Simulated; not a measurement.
# Which axis? Three views of CaPd₂As₂

CaPd₂As₂ in the tetragonal space group I4/mmm, with a = 4.276 Å and c = 10.132 Å. This is the relaxed structure, by PBEsol.

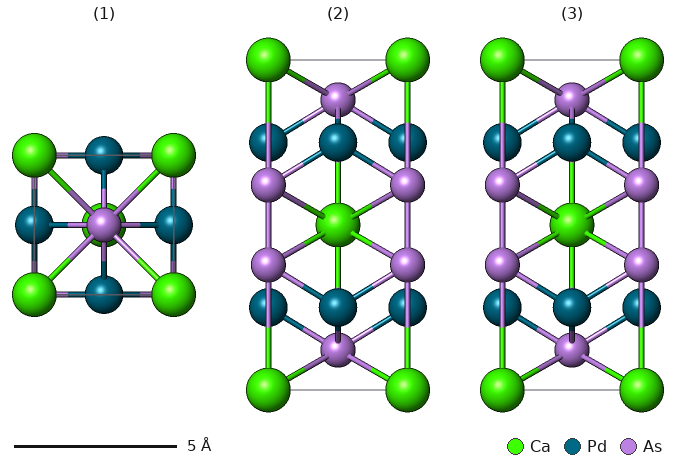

**Which panel looks down c?** Panel (1). Down c the outline of a tetragonal cell is a square, 4.28 Å on a side. The other two show rectangles of 4.28 by 10.13 Å.

Atoms that lie behind one another merge in such a view: the 27 balls drawn show at 17 places down a, 17 places down b and 9 places down c.

The run (cell relaxation, PBEsol, CaAs2Pd2, 5 atoms, k-mesh 10×10×10, cutoff 420 eV) took 17 s on 8 threads of Arm Neoverse V2, shared host.
